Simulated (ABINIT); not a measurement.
# Electron bands of CdSe

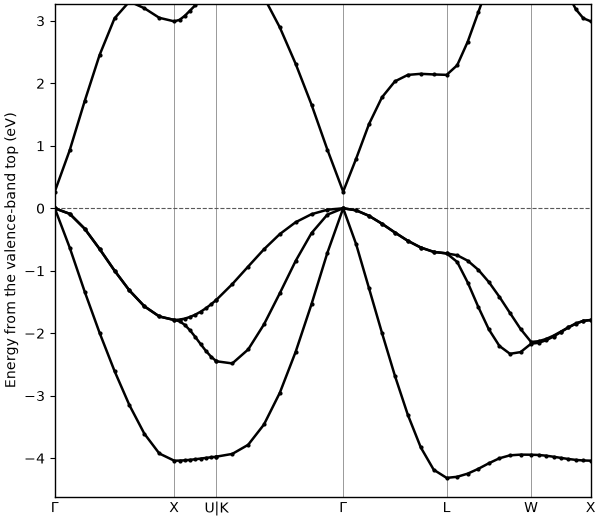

CdSe in the cubic space group F4̄3m, with a = 6.141 Å. These bands were computed with LDA in ABINIT (a plane-wave cutoff of 1306 eV). Dots are the computed points. Zero is the top of the valence band.

Both band edges lie at Γ on this path. The gap is 0.27 eV and direct on this path, to within 0.01 eV. The uppermost set of filled bands, three in number, spans 4.3 eV on these lines. LDA as a rule gives too small a gap, so the measured one is probably larger. The run leaves out spin–orbit coupling, which splits some of these bands by up to a few tenths of an eV.

```
point  highest filled (eV)  lowest empty (eV)  difference (eV)
    Γ                 0.00               0.27             0.27
    X                −1.79               2.99             4.78
    U                −1.46               3.53             5.00
    K                −1.46               3.53             5.00
    L                −0.72               2.14             2.86
    W                −2.14               4.77             6.91
```

Some of these levels lie outside the frame of the plot.

Wall times in the study that this comes from, which may hold more runs than are used here (ABINIT, LDA, CdSe, 2 atoms, cutoff 48 Ha), all on 4 MPI ranks of Arm Neoverse V1, shared host:

| run | k-mesh | wall time |
| --- | --- | --- |
| SCF | 6×6×6 | 46 s |
| bands | – | 52 s |

Each time is that of one step. Some steps read the files of earlier runs, which need not all be listed here.
